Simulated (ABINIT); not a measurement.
**SnS2 (P-3m1): a self-consistent loop beyond G0W0, cycle by cycle**

Wanted: G0W0 and self-consistent gaps of SnS2 (P-3m1), with the cost of the cycles.

Method: PBE and many-body steps on it, plane waves, in ABINIT 10.8.3.

### Step 1. Starting point

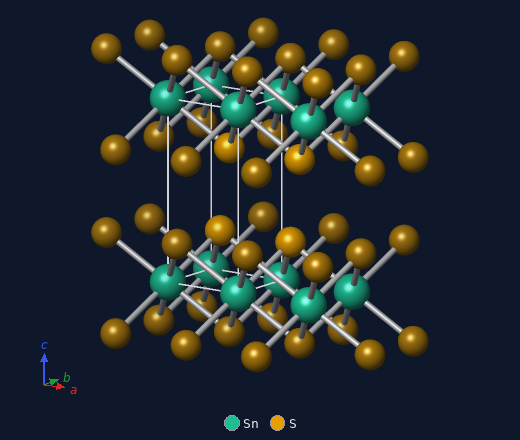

Start, viewed slightly off an axis; tin teal, sulfur orange. 2×1×1 cells are drawn. Some periodic images of atoms are drawn too.

Coordinates:

```cif
data_structure
_symmetry_space_group_name_H-M 'P 1'
_symmetry_Int_Tables_number 1
_cell_length_a 3.6456
_cell_length_b 3.6456
_cell_length_c 5.8934
_cell_angle_alpha 90.000
_cell_angle_beta 90.000
_cell_angle_gamma 120.000
_cell_volume 67.83
loop_
_atom_site_label
_atom_site_type_symbol
_atom_site_fract_x
_atom_site_fract_y
_atom_site_fract_z
_atom_site_occupancy
Sn1 Sn 0.00000 0.00000 0.00000 1
S2 S 0.33333 0.66667 0.25224 1
S3 S 0.66667 0.33333 0.74776 1
```

 The runs that relaxed it are not among those shown.

### Step 2. Empty states on the mesh, 3×3×2 mesh, 202 bands

This step: ABINIT 10.8.3; DFT, PBE, plane waves, norm-conserving pseudopotentials.

The sums over transitions need many empty states on a uniform mesh; this step solves for them.

The input, run.abi:

```
acell 3*1.0 Angstrom
rprim 
  3.645599877581 0.000000028408 0.000000000000
  -1.822799963392 3.157182091815 0.000000000000
  0.000000000000 0.000000000000 5.893400000000
ntypat 2
znucl 50 16
natom 3
typat 1 2 2
xred 
  -0.000000000000 0.000000000000 0.000000000000
  0.333333333333 0.666666666667 0.252241545298
  0.666666666667 0.333333333333 0.747758454702
pp_dirpath "pseudos"
pseudos "Sn.upf, S.upf"
ecut 38
ngkpt 3 3 2
nshiftk 1
shiftk 0 0 0
kptopt 1
chksymbreak 0
irdden 1
istwfk *1
nband 202
prtvol 0
optdriver 6
gwr_task "HDIAGO"
paral_kgb 0
occopt 1
indata_prefix "in"
outdata_prefix "out"
tmpdata_prefix "tmp"
```

Command:

```sh
OMP_NUM_THREADS=1 mpirun -n 8 abinit run.abi > log
```

Output:

```text
.Version 10.8.3 of ABINIT. v10.8.2 released Aug 2026.

 Symmetries : space group P-3 m 1 (#164); Bravais hP (primitive hexag.)
[... echo of the input left out ...]
== DATASET  1 ==================================================================
-   mpi_nproc: 8, omp_nthreads: 1 (-1 if OMP is not activated)

--- !DatasetInfo
iteration_state: {dtset: 1, }
dimensions: {natom: 3, nkpt: 6, mband: 202, nsppol: 1, nspinor: 1, nspden: 1, mpw: 5179, }
cutoff_energies: {ecut:  38.0, pawecutdg:  -1.0, }
[...]
Indirect band gap semiconductor
 Fundamental gap:     1.876 (eV)
   VBM:     4.746 (eV) at k: [ 0.0000E+00,  0.0000E+00,  0.0000E+00]
   CBM:     6.622 (eV) at k: [ 3.3333E-01,  0.0000E+00,  5.0000E-01]
 Direct gap:         1.925 (eV) at k: [ 0.0000E+00,  0.0000E+00,  0.0000E+00]

== END DATASET(S) ==============================================================
================================================================================

 -outvars: echo values of variables after computation  --------
           etotal      0.0000000000E+00
            nband         202
             nkpt           6
          spgroup         164
 [... the other variables as echoed above ...]

 Calculation completed.
```

Run time: 1.7 min. Hardware: 8 MPI ranks of Intel Xeon Platinum 8259CL at 2.50GHz (Skylake/Cascade Lake), shared host; peak memory 11 GiB.

Numbers from this step:

* gap: 1.876 eV
* k of the valence top: 0, 0, 0
* k of the conduction bottom: 0.3333, 0, 0.5
* least direct gap: 1.925 eV
* k points computed: 6
* lowest point of the top converged band, above the valence top: 99.8907 eV

On this mesh the gap is 1.876 eV.

The density comes from a self-consistent run that is not shown.

### Step 3. Screening, 3×3×2 mesh, 194 bands, screening to 163.3 eV

The RPA dielectric matrix is built and inverted for each q.

This step: RPA screening on PBE, plane waves, norm-conserving pseudopotentials.

Edit run.abi of step 2 so:

```diff
@@ -21,10 +21,11 @@
 chksymbreak 0
-irdden 1
 istwfk *1
-nband 202
-prtvol 0
-optdriver 6
-gwr_task "HDIAGO"
-paral_kgb 0
 occopt 1
+irdwfk 1
+optdriver 3
+nband 194
+ecuteps 6
+inclvkb 2
+awtr 1
+symchi 1
 indata_prefix "in"
```

Output:

```text
.Version 10.8.3 of ABINIT. v10.8.2 released Aug 2026.

 Symmetries : space group P-3 m 1 (#164); Bravais hP (primitive hexag.)
[... echo of the input left out ...]
== DATASET  1 ==================================================================
-   mpi_nproc: 8, omp_nthreads: 1 (-1 if OMP is not activated)

--- !DatasetInfo
iteration_state: {dtset: 1, }
dimensions: {natom: 3, nkpt: 6, mband: 194, nsppol: 1, nspinor: 1, nspden: 1, mpw: 5179, }
cutoff_energies: {ecut:  38.0, pawecutdg:  -1.0, }
electrons: {nelect:   3.40000000E+01, charge:   0.00000000E+00, occopt:   1.00000000E+00, tsmear:   1.00000000E-02, }

 SCREENING: Calculation of the susceptibility and dielectric matrices

 Based on a program developped by R.W. Godby, V. Olevano, G. Onida, and L. Reining.
 Incorporated in ABINIT by V. Olevano, G.-M. Rignanese, and M. Torrent.
.Using double precision arithmetic ; gwpc =  8

[... cell and pseudopotentials left out ...]
--------------------------------------------------------------------------------

 ==== K-mesh for the wavefunctions ====
 Number of points in the irreducible wedge :     6
[... list of points left out ...]
 Together with 12 symmetry operations and time-reversal symmetry
 yields    18 points in the full Brillouin Zone.

 ==== Q-mesh for the screening function ====
 Number of points in the irreducible wedge :     6
[... list of points left out ...]
 Together with 12 symmetry operations and time-reversal symmetry
 yields    18 points in the full Brillouin Zone.

 setmesh: FFT mesh size selected  =    24x   24x   45
          total number of points  =        25920

 vcoul_init : cutoff-mode = AUXILIARY_FUNCTION
 q-points for optical limit:   1
     1)      0.000010    0.000020    0.000030

- screening: taking advantage of time-reversal symmetry
- Maximum band index for partially occupied states nbvw = 17
- Remaining bands to be divided among processors   nbcw = 177
- Number of bands treated by each node ~22

 Number of electrons calculated from density =   34.0000; Expected =   34.0000
 average of density, n =  0.074276
 r_s =    1.4758
 omega_plasma =   26.2893 [eV]

 calculating chi0 at frequencies [eV] :
  1    0.000000E+00    0.000000E+00
  2    0.000000E+00    2.628933E+01

--------------------------------------------------------------------------------
  q-point number  1        q = ( 0.000000, 0.000000, 0.000000) [r.l.u.]
--------------------------------------------------------------------------------
[... chi0 elements left out ...]
 For q-point:  0.000010 0.000020 0.000030
  dielectric constant =  11.3909
  dielectric constant without local fields =  13.2616

  Average fulfillment of the sum rule on Im[epsilon] for q-point    1 :     75.21  [%]
[... wings left out ...]
  q-point number  2        q = ( 0.333333, 0.000000, 0.000000) [r.l.u.]
--------------------------------------------------------------------------------
[... chi0 elements left out ...]
  Average fulfillment of the sum rule on Im[epsilon] for q-point    2 :     78.82  [%]

 [... 4 further q-points ...]
```

Elapsed: 30 s, on 8 MPI ranks; peak memory 1.6 GiB.

This step gave:

* ε∞ with local fields, on this mesh, along the program's q direction: 11.39
* the same without local fields: 13.26
* plasma frequency: 26.29 eV
* plane waves in the screening matrix: 313

Local fields lower ε∞ by 14 %. On a Γ-centred mesh this coarse the value itself is usually too large, while a short band sum pulls it down.

### Step 4. G0W0

The self-energy is evaluated for the states that the input lists, and the levels follow from it, in one-shot runs by the linearised quasiparticle equation.

This step: G0W0 on PBE, plane waves, norm-conserving pseudopotentials.

Edit run.abi of step 3 so:

```diff
@@ -24,8 +24,17 @@
 irdwfk 1
-optdriver 3
+optdriver 4
 nband 194
+gwcalctyp 0
+ecutsigx 38
+symsigma 1
+nkptgw 2
+kptgw 
+  0.0000000000 0.0000000000 0.0000000000
+  0.3333333333 0.0000000000 0.5000000000
+bdgw 
+  15 19
+  16 19
 ecuteps 6
-inclvkb 2
-awtr 1
-symchi 1
+irdscr 1
+ppmodel 1
 indata_prefix "in"
```

Output:

```text
.Version 10.8.3 of ABINIT. v10.8.2 released Aug 2026.

 Symmetries : space group P-3 m 1 (#164); Bravais hP (primitive hexag.)
[... echo of the input left out ...]
== DATASET  1 ==================================================================
-   mpi_nproc: 8, omp_nthreads: 1 (-1 if OMP is not activated)

--- !DatasetInfo
iteration_state: {dtset: 1, }
dimensions: {natom: 3, nkpt: 6, mband: 194, nsppol: 1, nspinor: 1, nspden: 1, mpw: 5179, }
cutoff_energies: {ecut:  38.0, pawecutdg:  -1.0, }
electrons: {nelect:   3.40000000E+01, charge:   0.00000000E+00, occopt:   1.00000000E+00, tsmear:   1.00000000E-02, }

 SIGMA: Calculation of the GW corrections

 Based on a program developped by R.W. Godby, V. Olevano, G. Onida, and L. Reining.
 Incorporated in ABINIT by V. Olevano, G.-M. Rignanese, and M. Torrent.
.Using double precision arithmetic ; gwpc =  8

[... cell and pseudopotentials left out ...]
--------------------------------------------------------------------------------

 ==== K-mesh for the wavefunctions ====
 Number of points in the irreducible wedge :     6
[... list of points left out ...]
 Together with 12 symmetry operations and time-reversal symmetry
 yields    18 points in the full Brillouin Zone.

 ==== Q-mesh for screening function ====
 Number of points in the irreducible wedge :     6
[... list of points left out ...]
 Together with 12 symmetry operations and time-reversal symmetry
 yields    18 points in the full Brillouin Zone.

 vcoul_init : cutoff-mode = AUXILIARY_FUNCTION
 q-points for optical limit:   1
     1)      0.000010    0.000020    0.000030
 setmesh: FFT mesh size selected  =    36x   36x   64
          total number of points  =        82944

 Number of electrons calculated from density =   34.0000; Expected =   34.0000
 average of density, n =  0.074276
 r_s =    1.4758
 omega_plasma =   26.2893 [eV]

 === KS Band Gaps ===
  >>>> For spin  1
   Minimum direct gap =   1.9251 [eV], located at k-point      :   0.0000  0.0000  0.0000
   Fundamental gap    =   1.8758 [eV], Top of valence bands at :   0.0000  0.0000  0.0000
                                       Bottom of conduction at :   0.3333  0.0000  0.5000
 SIGMA fundamental parameters:
 PLASMON POLE MODEL  1
 number of plane-waves for SigmaX                 5179
 number of plane-waves for SigmaC and W            313
 number of plane-waves for wavefunctions          5179
 number of bands                                   194
 number of independent spin polarizations            1
 number of spinorial components                      1
 number of k-points in IBZ                           6
 number of q-points in IBZ                           6
 number of symmetry operations                      12
 number of k-points in BZ                           18
 number of q-points in BZ                           18
 number of frequencies for dSigma/dE                 9
 frequency step for dSigma/dE [eV]                0.25
 number of omega for Sigma on real axis              0
 max omega for Sigma on real axis  [eV]           0.00
 zcut for avoiding poles [eV]                     0.10

 EPSILON^-1 parameters (SCR file):
 dimension of the eps^-1 matrix on file            313
 dimension of the eps^-1 matrix used               313
 number of plane-waves for wavefunctions          5179
 number of bands                                   194
 number of q-points in IBZ                           6
 number of frequencies                               2
 number of real frequencies                          1
 number of imag frequencies                          1

 matrix elements of self-energy operator (all in [eV])

 Perturbative Calculation

--- !SelfEnergy_ee
iteration_state: {dtset: 1, }
kpoint     : [   0.000,    0.000,    0.000, ]
spin       : 1
KS_gap     :    1.925
QP_gap     :    2.835
Delta_QP_KS:    0.910
data: !SigmaeeData |
     Band     E0 <VxcDFT>   SigX SigC(E0)      Z dSigC/dE  Sig(E)    E-E0       E
       15   4.422 -13.639 -16.287   1.976   0.768  -0.302 -14.155  -0.516   3.906
       16   4.422 -13.639 -16.287   1.976   0.768  -0.302 -14.155  -0.516   3.906
       17   4.746 -13.501 -16.067   1.858   0.771  -0.297 -14.047  -0.546   4.201
       18   6.671 -13.073  -8.875  -3.741   0.796  -0.257 -12.709   0.364   7.035
       19   8.465 -10.906  -6.206  -4.334   0.807  -0.240 -10.611   0.295   8.760

--- !SelfEnergy_ee
iteration_state: {dtset: 1, }
kpoint     : [   0.333,    0.000,    0.500, ]
spin       : 1
KS_gap     :    2.378
QP_gap     :    3.259
Delta_QP_KS:    0.881
data: !SigmaeeData |
     Band     E0 <VxcDFT>   SigX SigC(E0)      Z dSigC/dE  Sig(E)    E-E0       E
       16   3.697 -12.715 -15.587   2.092   0.772  -0.296 -13.317  -0.601   3.096
       17   4.244 -13.340 -16.039   1.994   0.768  -0.302 -13.881  -0.541   3.703
       18   6.622 -12.867  -8.977  -3.462   0.794  -0.260 -12.527   0.340   6.962
       19   9.731 -11.008  -6.283  -4.386   0.801  -0.248 -10.736   0.272  10.003

== END DATASET(S) ==============================================================
================================================================================

 -outvars: echo values of variables after computation  --------
           etotal      0.0000000000E+00
            nband         194
             nkpt           6
          spgroup         164
 [... the other variables as echoed above ...]

 Calculation completed.
```

The job ended after 15 s (8 MPI ranks; peak memory 1.5 GiB).

Numbers from this step:

```yaml
g0w0_gap_on_the_points_computed: 2.761 eV
starting_gap_on_the_mesh: 1.876 eV
k_of_the_valence_top: 0, 0, 0
k_of_the_conduction_bottom: 0.3333, 0, 0.5
z_at_the_valence_top: 0.771
z_at_the_conduction_bottom: 0.794
least_direct_g0w0_gap_on_the_computed_points: 2.834 eV
```

The gap on the mesh goes from 1.88 eV to 2.76 eV, a correction of +0.89 eV.

### Step 5. evGW0, cycle 1

This step: evGW0 on PBE, plane waves, norm-conserving pseudopotentials.

Edit run.abi of step 4 so:

```diff
@@ -26,12 +26,20 @@
 nband 194
-gwcalctyp 0
+gwcalctyp 10
 ecutsigx 38
 symsigma 1
-nkptgw 2
+nkptgw 6
 kptgw 
   0.0000000000 0.0000000000 0.0000000000
+  0.3333333333 0.0000000000 0.0000000000
+  0.3333333333 0.3333333333 0.0000000000
+  0.0000000000 0.0000000000 0.5000000000
   0.3333333333 0.0000000000 0.5000000000
+  0.3333333333 0.3333333333 0.5000000000
 bdgw 
-  15 19
-  16 19
+  12 21
+  12 21
+  12 21
+  12 21
+  12 21
+  12 21
 ecuteps 6
```

Output:

```text
.Version 10.8.3 of ABINIT. v10.8.2 released Aug 2026.

 Symmetries : space group P-3 m 1 (#164); Bravais hP (primitive hexag.)
[... echo of the input left out ...]
== DATASET  1 ==================================================================
-   mpi_nproc: 8, omp_nthreads: 1 (-1 if OMP is not activated)

--- !DatasetInfo
iteration_state: {dtset: 1, }
dimensions: {natom: 3, nkpt: 6, mband: 194, nsppol: 1, nspinor: 1, nspden: 1, mpw: 5179, }
cutoff_energies: {ecut:  38.0, pawecutdg:  -1.0, }
electrons: {nelect:   3.40000000E+01, charge:   0.00000000E+00, occopt:   1.00000000E+00, tsmear:   1.00000000E-02, }

 SIGMA: Calculation of the GW corrections

 Based on a program developped by R.W. Godby, V. Olevano, G. Onida, and L. Reining.
 Incorporated in ABINIT by V. Olevano, G.-M. Rignanese, and M. Torrent.
.Using double precision arithmetic ; gwpc =  8

[... cell and pseudopotentials left out ...]
--------------------------------------------------------------------------------

 ==== K-mesh for the wavefunctions ====
 Number of points in the irreducible wedge :     6
[... list of points left out ...]
 Together with 12 symmetry operations and time-reversal symmetry
 yields    18 points in the full Brillouin Zone.

 ==== Q-mesh for screening function ====
 Number of points in the irreducible wedge :     6
[... list of points left out ...]
 Together with 12 symmetry operations and time-reversal symmetry
 yields    18 points in the full Brillouin Zone.

 vcoul_init : cutoff-mode = AUXILIARY_FUNCTION
 q-points for optical limit:   1
     1)      0.000010    0.000020    0.000030
 setmesh: FFT mesh size selected  =    36x   36x   64
          total number of points  =        82944

 Number of electrons calculated from density =   34.0000; Expected =   34.0000
[...]
KS_gap     :    2.378
QP_gap     :    3.259
Delta_QP_KS:    0.881
data: !SigmaeeData |
     Band     E_DFT   <VxcDFT>   E(N-1)  <Hhartree>   SigX  SigC[E(N-1)]    Z     dSigC/dE  Sig[E(N)]  DeltaE  E(N)_pert E(N)_diago
[...]
--- !SelfEnergy_ee
iteration_state: {dtset: 1, }
kpoint     : [   0.333,    0.333,    0.500, ]
spin       : 1
KS_gap     :    3.340
QP_gap     :    4.341
Delta_QP_KS:    1.002
data: !SigmaeeData |
     Band     E_DFT   <VxcDFT>   E(N-1)  <Hhartree>   SigX  SigC[E(N-1)]    Z     dSigC/dE  Sig[E(N)]  DeltaE  E(N)_pert E(N)_diago
[...]
20    10.030   -11.092    10.030    21.122    -6.384    -4.358     0.803    -0.246   -10.811     0.282    10.311    10.380
       21    11.766   -12.012    11.766    23.778    -6.583    -4.914     0.795    -0.258   -11.603     0.409    12.175    12.281

 New Fermi energy :        2.037474E-01 Ha ,    5.544248E+00 eV

 === QP Band Gaps ===
  >>>> For spin  1
   Minimum direct gap =   3.0904 [eV], located at k-point      :   0.0000  0.0000  0.0000
   Fundamental gap    =   3.0116 [eV], Top of valence bands at :   0.0000  0.0000  0.0000
                                       Bottom of conduction at :   0.3333  0.0000  0.5000

 writing QP data on file : out_QPS

 Convergence of QP corrections
 >>>>> For spin  1 <<<<<
.  kptgw no:  1; Maximum DeltaE = (   0.000   0.000) for band index:  3
.  kptgw no:  2; Maximum DeltaE = (  -0.557   0.000) for band index:  3
.  kptgw no:  3; Maximum DeltaE = (  -0.603   0.003) for band index:  5
.  kptgw no:  4; Maximum DeltaE = (  -0.555   0.028) for band index:  2
.  kptgw no:  5; Maximum DeltaE = (  -0.408  -0.001) for band index:  2
.  kptgw no:  6; Maximum DeltaE = (  -0.591   0.005) for band index:  4

== END DATASET(S) ==============================================================
================================================================================

 -outvars: echo values of variables after computation  --------
           etotal      0.0000000000E+00
            nband         194
             nkpt           6
          spgroup         164
 [... the other variables as echoed above ...]

 Calculation completed.
```

Run time: 88 s. Hardware: 8 MPI ranks; peak memory 2 GiB; 12 min of CPU time.

This step gave:

| Quantity | Value |
| --- | --- |
| quasiparticle gap on the mesh | 3.012 eV |
| gap of the density functional on the mesh | 1.876 eV |
| k of the valence top | 0, 0, 0 |
| k of the conduction bottom | 0.3333, 0, 0.5 |
| Z at the valence top | 0.771 |
| Z at the conduction bottom | 0.794 |
| least direct quasiparticle gap on the computed points | 3.091 eV |

Against G0W0 in ABINIT (3×3×2 mesh, 194 bands, screening to 163.3 eV, Godby-Needs plasmon pole), the gap moves by +0.251 eV. This first cycle still uses the starting levels; it takes the full correction, at all points of the mesh, and its linearised value is 2.761 eV.

### Step 6. evGW0, cycle 2

The corrected levels of the last cycle go back in.

Edit run.abi of step 5 so:

```diff
@@ -47,2 +47,3 @@
 ppmodel 1
+irdqps 1
 indata_prefix "in"
```

Output:

```text
.Version 10.8.3 of ABINIT. v10.8.2 released Aug 2026.

 Symmetries : space group P-3 m 1 (#164); Bravais hP (primitive hexag.)
[... echo of the input left out ...]
== DATASET  1 ==================================================================
-   mpi_nproc: 8, omp_nthreads: 1 (-1 if OMP is not activated)

--- !DatasetInfo
iteration_state: {dtset: 1, }
dimensions: {natom: 3, nkpt: 6, mband: 194, nsppol: 1, nspinor: 1, nspden: 1, mpw: 5179, }
cutoff_energies: {ecut:  38.0, pawecutdg:  -1.0, }
[...]
.  kptgw no:  4; Maximum DeltaE = (   0.066   0.000) for band index:  7
.  kptgw no:  5; Maximum DeltaE = (  -0.066  -0.000) for band index: 10
.  kptgw no:  6; Maximum DeltaE = (   0.055  -0.000) for band index:  7

== END DATASET(S) ==============================================================
================================================================================

 -outvars: echo values of variables after computation  --------
           etotal      0.0000000000E+00
            nband         194
             nkpt           6
          spgroup         164
 [... the other variables as echoed above ...]

 Calculation completed.
```

Run time: 82 s. Hardware: 8 MPI ranks; peak memory 2 GiB.

Numbers from this step:

```yaml
quasiparticle_gap_on_the_mesh: 2.854 eV
gap_of_the_density_functional_on_the_mesh: 1.876 eV
k_of_the_valence_top: 0, 0, 0
k_of_the_conduction_bottom: 0.3333, 0, 0.5
least_direct_quasiparticle_gap_on_the_computed_points: 2.935 eV
```

Against the cycle before, the gap moves by −0.158 eV.

[end of part 1 of 3]

[Paths, hosts, dates, memory and timing lines, banners, echoed tables and standing remarks are left out of the program output.]

[Logs are printed without paths, hosts, clocks, repeated set-up lines and the standing remarks that a program may print on its own settings, such as how far it seeks lower states.]

[Runs of the session that timed out or met a known fault of the program may be left out.]

[Hosts, paths, dates, database ids (printed as entryN), source tags and the programs' standing remarks are cut or masked in the printed files.]

[G0W0 gaps are taken among the corrected bands and points alone; a level outside them can change the order at an edge.]

[Where the unnamed code stands beside ABINIT at settings called matched, ABINIT's density can come from a denser mesh and the files from another edition; pairs whose starting gaps differed by over 0.03 eV were left out, so agreement reads better than it is.]
